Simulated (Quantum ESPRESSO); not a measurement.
# Atoms in CdCu₂GeSe₄

CdCu₂GeSe₄ (space group I4̄2m, No. 121), a = 5.683 Å and c = 10.890 Å. Cell and atoms were relaxed with PBEsol with D3(BJ) dispersion in Quantum ESPRESSO.

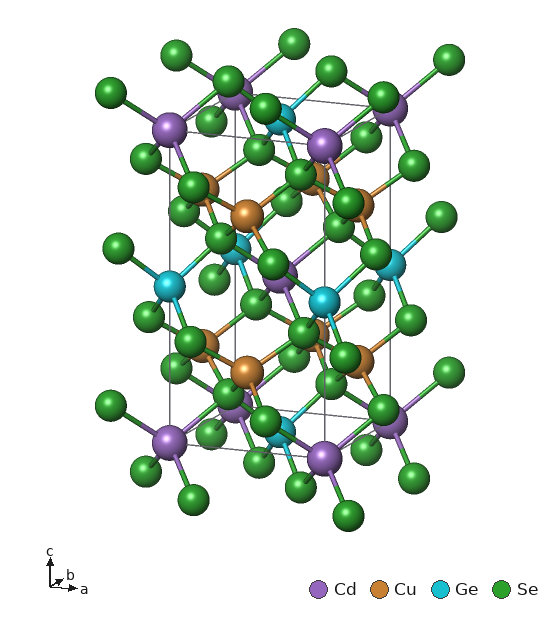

Thin lines mark the conventional cell. Atoms beyond the cell are drawn where they complete the neighbours of those inside.

## Read from the plot

1. How many Se atoms surround each Cd, and how are they arranged?
2. By how many Se atoms is Cu surrounded, and in which shape?
3. By how many Se atoms is Ge surrounded, and in which shape?
4. And seen from Se: to which atoms is it bound?

## Answers

1. Four Se, at the corners of a regular tetrahedron, 2.62 Å away.
2. Four Se, at the corners of a distorted tetrahedron, 2.36 Å away.
3. Four Se, at the corners of a tetrahedron, 2.40 Å away.
4. To one Cd, two Cu and one Ge.

Measured cost: 24 min on 4 MPI ranks of Arm Neoverse V1, shared host (Quantum ESPRESSO's pw.x, cell relaxation, PBEsol+D3(BJ), CdCu2GeSe4, 8 atoms, k-mesh 6×6×6, cutoff 612.3 eV).

[This study's Quantum ESPRESSO runs used version 7.5.]
